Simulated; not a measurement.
# TiSeS (model structure): convergence and level of theory in optics

Settings are changed, step by step, from a base run on TiSeS (model structure). The cell was made here by substitution or stacking, whether or not such a phase is known.

Program: an electronic-structure code. Level of theory: DFT, PBE, plane-wave PAW, default files, scalar-relativistic, independent-particle optical response without local fields. Results are calculated unless marked as measured.

## 1. The starting structure

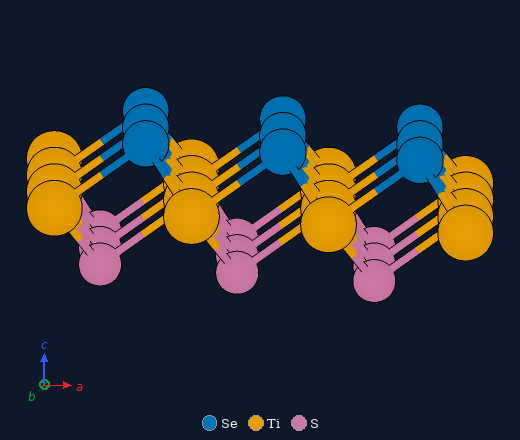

The starting structure, seen nearly edge on (selenium blue, titanium orange, sulfur pink). 3×3×1 cells are drawn. Some periodic images of atoms are drawn too.

The cell holds 3 atoms: 1 Se, 1 Ti and 1 S. Cell: a = 3.551 Å, b = 3.551 Å, c = 29.611 Å, α = 90.0°, β = 90.0°, γ = 120.0°. The S of the upper face replaced by Se in a single layer of TiS2. Vacuum lies along c. The height across the vacuum is the one that the program set for its solve, not the one typed.

## 2. Relaxation

Spectra hang on bond lengths, so the cell is first brought to its minimum.

This step: DFT, PBE, plane-wave PAW, default files, scalar-relativistic, relaxation.

Input file input.yaml:

```yaml
crystal:
  lattice:
    - [3.55073497, 0.0, 0.0]
    - [-1.77536749, 3.07502668, 0.0]
    - [0.0, 0.0, 18.80316428]
  atoms:
    - { symbol: Se, position: [0.66666667, 0.33333333, 0.57725939] }
    - { symbol: Ti, position: [0.0, 0.0, 0.50009571] }
    - { symbol: S, position: [0.33333333, 0.66666667, 0.42274061] }
  periodic: [true, true, false]
kpoints:
  mp_grid: { grid: [7, 7, 1] }
scf:
  occupations: { method: fermi_dirac, width: 0.05 }
hamiltonian:
  xc: pbe
  pseudopotentials: { kind: paw }
output:
  forces: true
  stress: true
relax:
  f_tol: 0.02
  max_steps: 50
  cell: {}
```

Started as:

```sh
$ dft run input.yaml --threads 4 --pin off --max-ram 8192MiB --backend cpu --events-out ev --progress --plain --runs-dir out
```

Numbers of over 12 decimals in the logs are rounded to 6 here.

Log:

```text
[...]
F+E_penalty+E_count = -8874.46533705 eV   max|allowed force component| = 4.718e-3 eV/Å   (the final SCF, on the basis selected at the relaxed cell)
  cell:  # Å, volume = 308.5912 Å³
    - [3.468972, 2.8202779705364667e-9, 0]
    - [-1.734486, 3.004218, 0]
    - [0, 0, 29.610884]
  atoms:
    - { symbol: Se, position: [0.666667, 0.333333, 0.369369] }
    - { symbol: Ti, position: [1.0150099337189268e-18, 0, 0.314276] }
    - { symbol: S, position: [0.333333, 0.666667, 0.268928] }
[key lines of the parts left out:]
SCF converged after 6 iterations
Free energy (F): -8874.465337 eV
Fermi energy:    -5.441639 eV
P = ½ c Tr σ = -0.0026 N/m
```

Wall time 21 s (4 threads of AMD EPYC 7R43, shared host); peak memory 0.63 GiB.

With the open boundary the program solves in a cell lengthened to 29.6 Å along the normal; volumes below are of that cell.

Step by step:

```
step  energy less that of the first step (eV)  largest force component (eV/Å)  volume (Å³)
   1                                   0.0000                          1.7816       323.31
   2                                  -0.1607                          0.3001       312.36
   3                                  -0.1638                          0.2812       308.89
   4                                  -0.1681                          0.0238       308.78
   5                                  -0.1682                          0.0046       308.59
  6*                                  -0.1680                          0.0047       308.59
```

Relaxation steps marked * repeat the geometry before them on a plane-wave basis chosen anew for their cell, so energy and pressure can jump there.

Forces are held to the 6 operations that the run works with; a distortion that breaks them can't arise in this run.

```
cell as run  before  after  change
      a (Å)   3.551  3.469  -2.3 %
      b (Å)   3.551  3.469  -2.3 %
```

The atoms that moved most (Å, along periodic axes as changes of fractional coordinates times the final cell, across vacuum about the mean position):

```
atom     dx     dy      dz  length
 Ti2  0.000  0.000  -0.097   0.097
 Se1  0.000  0.000   0.083   0.083
  S3  0.000  0.000   0.014   0.014
```

The relaxed structure:

```cif
data_structure
_symmetry_space_group_name_H-M 'P 1'
_symmetry_Int_Tables_number 1
_cell_length_a 3.4690
_cell_length_b 3.4690
_cell_length_c 29.6109
_cell_angle_alpha 90.000
_cell_angle_beta 90.000
_cell_angle_gamma 120.000
_cell_volume 308.59
loop_
_atom_site_label
_atom_site_type_symbol
_atom_site_fract_x
_atom_site_fract_y
_atom_site_fract_z
_atom_site_occupancy
Se1 Se 0.66667 0.33333 0.36937 1
Ti2 Ti 0.00000 0.00000 0.31428 1
S3 S 0.33333 0.66667 0.26893 1
```

The relaxation ends with a largest force component of 0.0047 eV/Å.

## 3. Spectrum

The spectrum is a sum over vertical transitions between filled and empty bands at the fixed density, so many empty bands are needed.

This step: DFT, PBE, plane-wave PAW, default files, scalar-relativistic, independent-particle optical response without local fields.

Input file input.yaml:

```yaml
crystal:
  lattice:
    - [3.4689719767, 2.8e-09, 0.0]
    - [-1.7344859908, 3.0042178555, 0.0]
    - [0.0, 0.0, 29.6108840094]
  atoms:
    - { symbol: Se, position: [0.6666666667, 0.3333333333, 0.3693694669] }
    - { symbol: Ti, position: [0.0, 0.0, 0.3142761663] }
    - { symbol: S, position: [0.3333333333, 0.6666666667, 0.2689279564] }
  periodic: [true, true, false]
kpoints:
  mp_grid: { grid: [10, 10, 1] }
scf:
  occupations: { method: fermi_dirac, width: 0.05 }
hamiltonian:
  xc: pbe
  pseudopotentials: { kind: paw }
output:
  optics:
    e_range: [0, 15]
    de: 0.05
    sigma: 0.1
    drude_damping: 0.1
    nscf_kmesh: { grid: [27, 27, 1] }
    bands: { spectra_wanted_up_to: 15 }
```

Log:

```text
[...]
Crystal: 3 atoms, lattice volume = 308.591 Å³
Basis set: ecut = 420 eV, 6021 PW (Γ)
Bands: 21, of which v1, the nominal top of the filled ones, is band 17 counted from 1 (16 counted from 0)
[...]
k-points: 14 of 100 (time reversal used)
[...]
SCF 1 converged in 11 iterations: F = -8874.469008 eV  dr2 = 2.46e-12
[...]
SCF converged after 11 iterations
Free energy (F): -8874.469008 eV
[...]
Fermi energy:    -5.462883 eV
[...]
(head of the table of spectra)
# intraband_term = drude
# n_periodic_directions = 2
# eps1_interband_at_0(xx yy zz xy xz yz) = 14.981766 14.981766 2.599411 0.000000 0.000000 -0.000000
# eps1_interband_at_0_completed(xx yy zz) = 14.989109 14.989109 2.606749
# k_sum = mesh_cells
# eps2_relative_error = 0.0009
# drude_weight_relative_error = 0.0055
# eps1_interband_at_0_relative_error = 0.0037
# f_sum_interband_n_eff(xx yy zz) = 18.216736 18.216736 18.461538
# f_sum_interband_n_eff_momentum_only(xx yy zz) = 17.880519 17.880519 18.147012
# fermi_ev = -5.436029
# fermi_mp_grid = 27 27 1
# fermi_mp_shift = 0 0 0
# occupation_method = fermi_dirac
# smearing_width_ev = 5e-2
# drude_damping_ev = 1e-1
# drude_plasma_energy_squared_ev2(xx yy zz xy xz yz) = 1.125748 1.125748 0.000000 0.000000 0.000000 0.000000
# drude_plasma_energy_ev(xx yy zz) = 1.061013 1.061013 0.000000
# f_sum_intraband_n_eff(xx yy zz) = 0.251948 0.251948 0.000000
# f_sum_n_eff(xx yy zz) = 18.468684 18.468684 18.461538 of n_electrons = 34.000000
```

Run time: 3.2 min. Hardware: 4 threads; peak memory 3.2 GiB.

Read-outs, printed or worked out from the files:

* strongest absorbance peak: 1.261 eV
* peak absorbance: 18.68 %
* bands summed: 80
* spectra valid up to: 22.50 eV
* program's estimate of the k-sum error in Im epsilon: 0.09 %
* electrons in the f-sum: 18.47

The absorbance of the free sheet, E ∥ x or y has structure finer than the step of the table below, so its rows give means over 1 eV, whole bins alone (the curve runs from 0.3 to 15 eV). Peaks (eV: height): 1.2: 18.6, 3.9: 16.5, 5.5: 10.9, 7.7: 8.44, 10.1: 15.8.

The absorbance of the free sheet, E ∥ x or y by photon energy; means over each step:

```
photon energy (eV)  absorbance of the free sheet, E ∥ x or y (%)
                 1                                          8.31
                 2                                          4.58
                 3                                          6.85
                 4                                          12.5
                 5                                          10.1
                 6                                          5.93
                 7                                          3.85
                 8                                          6.72
                 9                                          10.8
                10                                          12.9
                11                                          10.9
                12                                          9.53
                13                                          7.88
                14                                          6.59
```

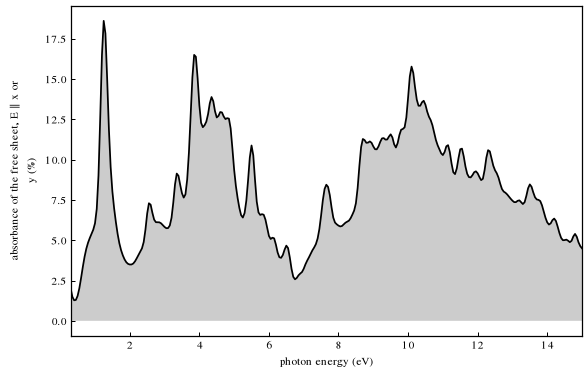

Absorbance of the free sheet, E ∥ x or y, plotted against photon energy.

## 4. Sum at the mesh points, 25×25×1

How good is the plain sum over mesh points?

Edit input.yaml of step 3 so:

```diff
@@ -23,3 +23,4 @@
     drude_damping: 0.1
-    nscf_kmesh: { grid: [27, 27, 1] }
+    nscf_kmesh: { grid: [25, 25, 1] }
+    kdotp_interpolation: "off"
     bands: { spectra_wanted_up_to: 15 }
```

Log:

```text
[...]
Crystal: 3 atoms, lattice volume = 308.591 Å³
Basis set: ecut = 420 eV, 6021 PW (Γ)
Bands: 21, of which v1, the nominal top of the filled ones, is band 17 counted from 1 (16 counted from 0)
[...]
k-points: 14 of 100 (time reversal used)
[...]
SCF 1 converged in 11 iterations: F = -8874.469008 eV  dr2 = 2.46e-12
[...]
SCF converged after 11 iterations
Free energy (F): -8874.469008 eV
[...]
Fermi energy:    -5.462883 eV
[...]
(head of the table of spectra)
# intraband_term = drude
# n_periodic_directions = 2
[...]
# eps1_interband_at_0_completed(xx yy zz) = 13.248683 13.248683 2.606566
# k_sum = mesh_points (output.optics.kdotp_interpolation: off)
# f_sum_interband_n_eff(xx yy zz) = 18.206449 18.206449 18.460261
# f_sum_interband_n_eff_momentum_only(xx yy zz) = 17.870056 17.870056 18.146376
# fermi_ev = -5.434143
# fermi_mp_grid = 25 25 1
# fermi_mp_shift = 0 0 0
# occupation_method = fermi_dirac
# smearing_width_ev = 5e-2
# intraband_participation_number = 17.402417 of 625 mesh points
# intraband_mesh_spread = 1.764952
# drude_damping_ev = 1e-1
[...]
# drude_plasma_energy_ev(xx yy zz) = 1.115204 1.115204 0.000000
# intraband_mesh_error_estimate(xx yy zz lowest highest) = -0.008579 -0.008579 none -0.008579 -0.008579
# f_sum_intraband_n_eff(xx yy zz) = 0.278341 0.278341 0.000000
# f_sum_n_eff(xx yy zz) = 18.484790 18.484790 18.460261 of n_electrons = 34.000000
```

Elapsed: 1.7 min, on 4 threads; peak memory 1.7 GiB.

This step gave:

- spectra valid up to: 22.52 eV
- electrons in the f-sum: 18.48

The sum runs over mesh points 0.08 Å⁻¹ apart with no interpolation, so peaks are partly noise of the mesh, and the Drude plasma energy, a sum over the Fermi surface, isn't converged.

The absorbance of the free sheet has structure finer than the step of the table below, so its rows give means over 1 eV, whole bins alone (the curve runs from 0.3 to 15 eV). Peaks (eV: height): base run 1.2: 18.6, 3.9: 16.5, 5.5: 10.9, 7.7: 8.44, 10.1: 15.8; sum at the mesh points, 25×25×1 1.4: 16.8, 3.9: 16.5, 4.3: 14.5, 8.7: 11.8, 9.2: 12.4, 10.2: 15.4, 12.3: 11.0.

The runs together. Table of absorbance of the free sheet by photon energy; means over each step:

```
photon energy (eV)  base run (%)  sum at the mesh points, 25×25×1 (%)
                 1          8.31                                 8.53
                 2          4.58                                 4.35
                 3          6.85                                 6.84
                 4          12.5                                 12.5
                 5          10.1                                 10.1
                 6          5.93                                 5.93
                 7          3.85                                 3.85
                 8          6.72                                 6.73
                 9          10.8                                 10.8
                10          12.9                                 12.9
                11          10.9                                 10.9
                12          9.53                                 9.48
                13          7.88                                 7.85
                14          6.59                                 6.62
```

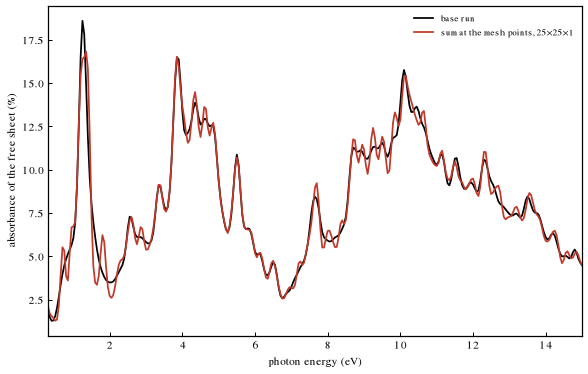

Absorbance of the free sheet against photon energy.

## 5. Norm-conserving files

Norm-conserving potentials need a higher cutoff and treat the core region otherwise than PAW, so they check the potentials.

This step: DFT, PBE, plane waves, norm-conserving files, scalar-relativistic, independent-particle optical response without local fields.

Edit input.yaml of step 4 so:

```diff
@@ -16,3 +16,3 @@
   xc: pbe
-  pseudopotentials: { kind: paw }
+  pseudopotentials: { kind: nc }
 output:
@@ -23,4 +23,3 @@
     drude_damping: 0.1
-    nscf_kmesh: { grid: [25, 25, 1] }
-    kdotp_interpolation: "off"
+    nscf_kmesh: { grid: [27, 27, 1] }
     bands: { spectra_wanted_up_to: 15 }
```

Log:

```text
[...]
Crystal: 3 atoms, lattice volume = 308.591 Å³
Basis set: ecut = 1170.089609 eV, 28149 PW (Γ)
Bands: 21, of which v1, the nominal top of the filled ones, is band 17 counted from 1 (16 counted from 0)
[...]
k-points: 14 of 100 (time reversal used)
[...]
SCF 1 converged in 10 iterations: F = -5220.411341 eV  dr2 = 1.52e-8
[...]
SCF converged after 10 iterations
Free energy (F): -5220.411341 eV
[...]
Fermi energy:    -5.472932 eV
[...]
(head of the table of spectra)
# intraband_term = drude
# n_periodic_directions = 2
[...]
# eps1_interband_at_0_completed(xx yy zz) = 14.981525 14.981525 2.610182
# k_sum = mesh_cells
# eps2_relative_error = 0.0007
# drude_weight_relative_error = 0.0045
# eps1_interband_at_0_relative_error = 0.0037
# f_sum_interband_n_eff(xx yy zz) = 19.106672 19.106672 19.340734
# f_sum_interband_n_eff_momentum_only(xx yy zz) = 24.269737 24.269737 24.552919
# fermi_ev = -5.445939
# fermi_mp_grid = 27 27 1
# fermi_mp_shift = 0 0 0
# occupation_method = fermi_dirac
# smearing_width_ev = 5e-2
# drude_damping_ev = 1e-1
[...]
# drude_plasma_energy_ev(xx yy zz) = 1.061603 1.061603 0.000000
# f_sum_intraband_n_eff(xx yy zz) = 0.252228 0.252228 0.000000
# f_sum_n_eff(xx yy zz) = 19.358900 19.358900 19.340734 of n_electrons = 34.000000
```

Wall time 9.8 min (4 threads); peak memory 6.9 GiB.

Numbers from this step:

- strongest absorbance peak: 1.260 eV
- peak absorbance: 18.65 %
- spectra valid up to: 22.60 eV
- program's estimate of the k-sum error in Im epsilon: 0.07 %
- electrons in the f-sum: 19.36

The absorbance of the free sheet has structure finer than the step of the table below, so its rows give means over 1 eV, whole bins alone (the curve runs from 0.3 to 15 eV). Peaks (eV: height): base run 1.2: 18.6, 3.9: 16.5, 5.5: 10.9, 7.7: 8.44, 10.1: 15.8; norm-conserving files 1.2: 18.6, 3.9: 16.4, 5.5: 10.9, 7.7: 8.49, 10.1: 15.6.

The runs together. The absorbance of the free sheet by photon energy; means over each step:

```
photon energy (eV)  base run (%)  norm-conserving files (%)
                 1          8.31                       8.30
                 2          4.58                       4.57
                 3          6.85                       6.85
                 4          12.5                       12.5
                 5          10.1                       10.1
                 6          5.93                       5.97
                 7          3.85                       3.85
                 8          6.72                       6.71
                 9          10.8                       10.7
                10          12.9                       12.8
                11          10.9                       10.8
                12          9.53                       9.52
                13          7.88                       7.87
                14          6.59                       6.60
```

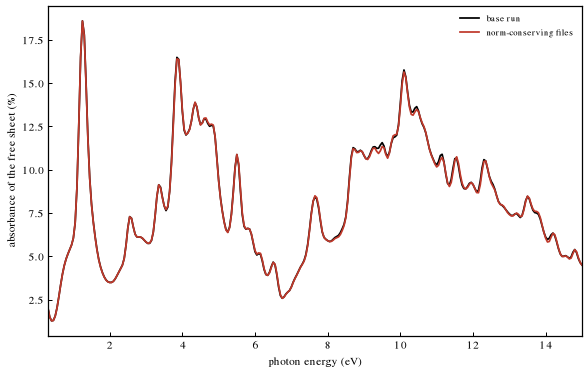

Absorbance of the free sheet, plotted against photon energy.

The strongest peak stays at 1.26 eV, at 3.1 times the base run's time.

## 6. Results

| Quantity | Value |
| --- | --- |
| strongest absorbance peak | 1.26 eV |
| peak absorbance | 18.7 % |

What this shows: In the base run the highest peak of the absorbance, the carriers’ rise at the lowest energies apart, is 18.7 % of normally incident light, at 1.26 eV (E ∥ x, up to 15 eV). The carriers' damping of 0.1 eV is typed, not computed; it shapes the response at the lowest energies. The run has no spin polarisation; magnetic order or correlation, untested here, could change the spectrum. In the base run the cell is 29.6 Å high, and the in-plane polarisability is (ε − 1) times that height over 4π; a run in another cell uses its own height. The Fermi-Dirac width of 0.05 eV acts as an electron temperature of 580 K in the carriers' term.

[Logs are printed without paths, hosts, clocks, repeated set-up lines and the standing remarks that a program may print on its own settings, such as how far it seeks lower states.]

[Hosts, paths, dates, database ids (printed as entryN), source tags and the programs' standing remarks are cut or masked in the printed files.]
